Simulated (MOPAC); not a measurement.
# SiI4 (SMILES I[Si](I)(I)I): PM6

What is the adiabatic ionisation energy of SiI4 at PM6? 

The calculation is run with MOPAC 23.2.5.

2 further runs of the same task are left out: 2 set aside as unsound or not needed.

**The experiment to reproduce.**

From NIST-JANAF tables, for the gas at 298.15 K: heat of formation -26.4 kcal/mol.

The runs below are set against these values where they give the same quantity.

## 1. The system as given

The species is SiI4 (5 atoms), meant as a singlet with charge 0. SMILES: `I[Si](I)(I)I`. All atoms were displaced at random from a relaxed shape. The run starts from this shape.

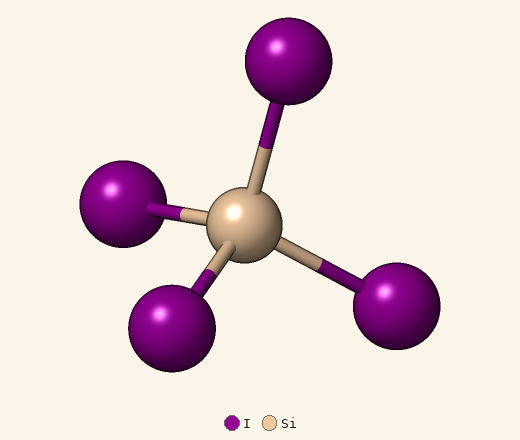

The structure, seen from a chosen angle (iodine purple, silicon light orange).

## 2. A structure relaxation at PM6

run.mop reads:

```
PM6 CYCLES=300 GNORM=0.05 PRECISE EF GRADIENTS DISP AUX(PRECISION=9) THREADS=1


I -1.183870 1 0.001920 1 2.119930 1
Si 0.005856 1 -0.008515 1 -0.012735 1
I 2.055460 1 -1.285034 1 0.187667 1
I -1.395180 1 -1.006451 1 -1.690391 1
I 0.519106 1 2.283596 1 -0.646383 1
```

Launch:

```bash
$ mopac run.mop
```

run.out:

```text
MOPAC v23.2.5
PM6 CALCULATION RESULTS
[...]
 *  GNORM      - EXIT WHEN GRADIENT NORM DROPS BELOW 0.050
[...]
           Empirical Formula: I4 Si  =     5 atoms
      MOLECULAR POINT GROUP   :   C1
[...]
 CYCLE:     1 TIME:   0.011 TIME LEFT:  2.00D  GRAD.:    12.959 HEAT: -16.43049
[...]
 CYCLE:    16 TIME:   0.006 TIME LEFT:  2.00D  GRAD.:     0.050 HEAT: -16.86284
[...]
     SCF FIELD WAS ACHIEVED
[...]
                              SUM =        -16.86284 KCAL/MOL = FINAL HEAT OF FORMATION
          TOTAL ENERGY            =      -1070.80077 EV
          ELECTRONIC ENERGY       =      -2528.05051 EV
          CORE-CORE REPULSION     =       1457.24974 EV
          COSMO AREA              =        191.74 SQUARE ANGSTROMS
          COSMO VOLUME            =        208.92 CUBIC ANGSTROMS
          GRADIENT NORM           =          0.04967          =       0.02221 PER ATOM
          IONIZATION POTENTIAL    =          9.823866 EV
          HOMO LUMO ENERGIES (EV) =         -9.824 -3.095
          NO. OF FILLED LEVELS    =         16
          MOLECULAR WEIGHT        =        535.7035         POINT GROUP:  Td
[...]
                             CARTESIAN COORDINATES
   1    I       -1.154971956    -0.001778240     2.090405919
   2   Si       -0.000240886    -0.002020049    -0.007836949
   3    I        2.027626137    -1.259356951     0.197464388
   4    I       -1.391710203    -0.998218869    -1.683385898
   5    I        0.517440229     2.250329588    -0.635965639
           Empirical Formula: I4 Si  =     5 atoms
      MOLECULAR POINT GROUP   :   Td
[...]
              NET ATOMIC CHARGES AND DIPOLE CONTRIBUTIONS
  ATOM NO.   TYPE          CHARGE      No. of ELECS.   s-Pop       p-Pop       d-Pop
    1          I          -0.157204        7.1572     1.90123     5.25296     0.00301
    2         Si           0.628702        3.3713     1.13943     1.74148     0.49039
    3          I          -0.157137        7.1571     1.90119     5.25293     0.00301
    4          I          -0.157230        7.1572     1.90123     5.25299     0.00301
    5          I          -0.157131        7.1571     1.90121     5.25291     0.00301
 DIPOLE           X         Y         Z       TOTAL
 POINT-CHG.     0.002     0.001     0.000     0.002
 HYBRID        -0.000    -0.000    -0.000     0.000
 SUM            0.001     0.001     0.000     0.002
[...]
 * JOB ENDED NORMALLY *
[...]
```

Run time: 0.14 s. Hardware: 1 thread of Arm Neoverse V2, shared host.

The path in brief:

```csv
step,energy from the first frame kept (eV),largest force (eV/Å)
0,0.0000,0.3476
1,-0.0130,0.1887
2,-0.0166,0.1060
3,-0.0175,0.0648
4,-0.0181,0.0451
5,-0.0183,0.0480
6,-0.0185,0.0414
7,-0.0186,0.0278
8,-0.0187,0.0172
9,-0.0187,0.0064
10,-0.0187,0.0048
11,-0.0187,0.0059
12,-0.0187,0.0046
13,-0.0187,0.0029
14,-0.0187,0.0015
15,-0.0187,0.0013
```

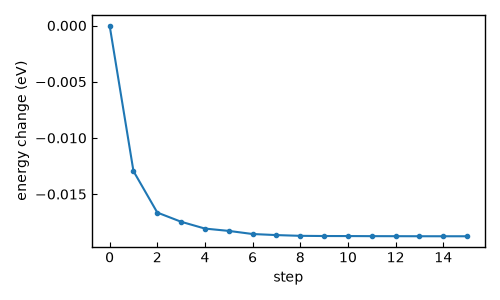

Energy along the run.

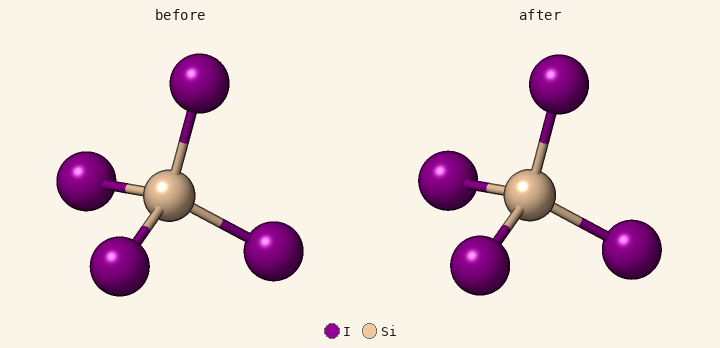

Before and after, at one scale.

After the run. Bond lengths: I1–Si2 2.395 Å, Si2–I3 2.395 Å, Si2–I4 2.395 Å, Si2–I5 2.395 Å. Angles: I1–Si2–I3 109.5°, I1–Si2–I4 109.4°, I1–Si2–I5 109.5°, I3–Si2–I4 109.5°, I3–Si2–I5 109.5°, I4–Si2–I5 109.5°.

## 3. The doublet cation: a structure relaxation at PM6

calc.mop reads:

```
PM6 CYCLES=300 GNORM=0.05 DISP CHARGE=1 UHF THREADS=1 AUX(PRECISION=6)
I4Si

I     -1.154972 +1    -0.001778 +1     2.090406 +1
Si    -0.000241 +1    -0.002020 +1    -0.007837 +1
I      2.027626 +1    -1.259357 +1     0.197464 +1
I     -1.391710 +1    -0.998219 +1    -1.683386 +1
I      0.517440 +1     2.250330 +1    -0.635966 +1
```

Launch:

```bash
$ mopac calc.mop
```

calc.out:

```text
MOPAC v23.2.5
PM6 CALCULATION RESULTS
[...]
 *  GNORM      - EXIT WHEN GRADIENT NORM DROPS BELOW 0.050
[...]
           Empirical Formula: I4 Si  =     5 atoms
      MOLECULAR POINT GROUP   :   Td
[...]
 CYCLE:     1 TIME:   0.043 TIME LEFT:  2.00D  GRAD.:    55.327 HEAT:  199.9554
[...]
 CYCLE:    25 TIME:   0.007 TIME LEFT:  2.00D  GRAD.:     0.032 HEAT:  174.6045
[...]
     SCF FIELD WAS ACHIEVED
[...]
                              SUM =        174.60455 KCAL/MOL = FINAL HEAT OF FORMATION
          TOTAL ENERGY            =      -1062.49796 EV
          ELECTRONIC ENERGY       =      -2552.86134 EV
          CORE-CORE REPULSION     =       1490.36338 EV
          COSMO AREA              =        186.04 SQUARE ANGSTROMS
          COSMO VOLUME            =        201.65 CUBIC ANGSTROMS
          GRADIENT NORM           =          0.03228          =       0.01443 PER ATOM
          IONIZATION POTENTIAL    =         13.247093 EV
          ALPHA SOMO LUMO (EV)    =        -13.895 -7.447
          BETA  SOMO LUMO (EV)    =        -13.247 -7.395
          NO. OF ALPHA ELECTRONS  =         16
          NO. OF BETA  ELECTRONS  =         15
          MOLECULAR WEIGHT        =        535.7035         POINT GROUP:  C2v
[...]
                             CARTESIAN COORDINATES
   1    I       -1.463814060    -0.254224540     1.592561788
   2   Si        0.489940261     0.188500454    -0.095286863
   3    I        2.196875261    -1.181854110     0.150081695
   4    I       -1.657728037    -0.965134166    -1.053183620
   5    I        0.692450851     2.302560718    -0.679802109
           Empirical Formula: I4 Si  =     5 atoms
      MOLECULAR POINT GROUP   :   C2v
[...]
              NET ATOMIC CHARGES AND DIPOLE CONTRIBUTIONS
  ATOM NO.   TYPE          CHARGE      No. of ELECS.   s-Pop       p-Pop       d-Pop
    1          I          -0.003360        7.0034     1.92749     5.07079     0.00509
    2         Si           0.789231        3.2108     1.11087     1.62465     0.47525
    3          I           0.108751        6.8912     1.83919     5.04776     0.00430
    4          I          -0.003328        7.0033     1.92746     5.07078     0.00509
    5          I           0.108705        6.8913     1.83921     5.04779     0.00430
 DIPOLE           X         Y         Z       TOTAL
 POINT-CHG.     3.557     1.384    -0.634     3.869
 HYBRID        -0.496    -0.193     0.088     0.539
 SUM            3.062     1.191    -0.545     3.330
[...]
                    (S**2)  =    0.773223
[...]
 * JOB ENDED NORMALLY *
[...]
```

Wall time 0.32 s (1 thread of Arm Neoverse V2, shared host).

The path in brief:

```csv
step,energy from the first frame kept (eV),largest force (eV/Å)
0,0.0000,2.0259
1,-0.2450,1.3744
2,-0.4268,1.0445
3,-0.5269,0.4950
4,-0.5486,0.2712
5,-0.5746,0.3055
6,-0.6125,0.3939
7,-0.6668,0.3606
8,-0.7267,0.4442
9,-0.8641,0.5190
10,-1.0710,0.2827
11,-1.0856,0.1759
12,-1.0932,0.1137
13,-1.0945,0.1027
14,-1.0967,0.0763
15,-1.0977,0.0778
16,-1.0986,0.0494
17,-1.0992,0.0273
18,-1.0992,0.0158
19,-1.0993,0.0124
20,-1.0993,0.0064
21,-1.0993,0.0050
22,-1.0993,0.0033
23,-1.0993,0.0018
24,-1.0993,0.0009
```

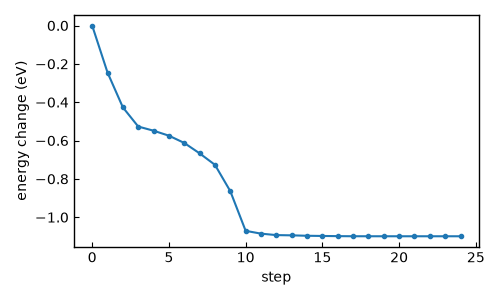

Energy along the run.

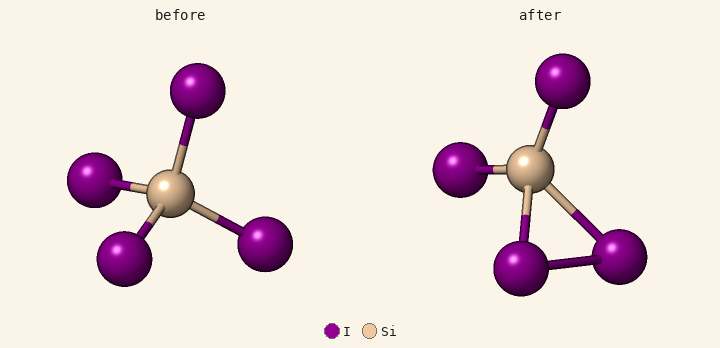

Before and after, at one scale.

After the run. Bond lengths: I1–Si2 2.620 Å, Si2–I3 2.203 Å, I1–I4 2.746 Å, Si2–I4 2.619 Å, Si2–I5 2.203 Å. Angles: I1–Si2–I3 113.6°, I1–Si2–I4 63.2°, I1–Si2–I5 113.7°, I3–Si2–I4 113.7°, I3–Si2–I5 123.7°, I4–Si2–I5 113.6°, Si2–I1–I4 58.4°, I1–I4–Si2 58.4°.

## 4. Results

At PM6:

| quantity | value |
| --- | --- |
| run 1, PM6: total energy at the end | -39.35120 Eh |
| run 1, PM6: dipole moment | 0.00 D |
| run 1, PM6: HOMO energy | -9.82 eV |
| run 1, PM6: LUMO energy | -3.10 eV |
| run 1, PM6: HOMO–LUMO gap | 6.73 eV |
| run 1, PM6: heat of formation | -16.9 kcal/mol |
| doublet cation: total energy at the end | -39.04608 Eh |
| doublet cation: HOMO energy (over α and β) | -13.25 eV |
| doublet cation: LUMO energy (over α and β) | -7.45 eV |
| doublet cation: heat of formation | 174.6 kcal/mol |
| doublet cation: ⟨S²⟩ | 0.773 |
| adiabatic ionisation energy (to the doublet cation, no zero-point term) | 8.303 eV |

What this shows: The adiabatic ionisation energy (to the doublet cation, no zero-point term) is 8.30 eV (191 kcal/mol). The optimisation (run 1, PM6) took 15 steps and changed the energy by -0.019 eV. The measured heat of formation at 298 K is -26.4 kcal/mol (NIST-JANAF tables); the method is off by +9.5 kcal/mol. The optimisation (doublet cation) took 24 steps and changed the energy by -1.099 eV. Bonds broke or formed on the way.
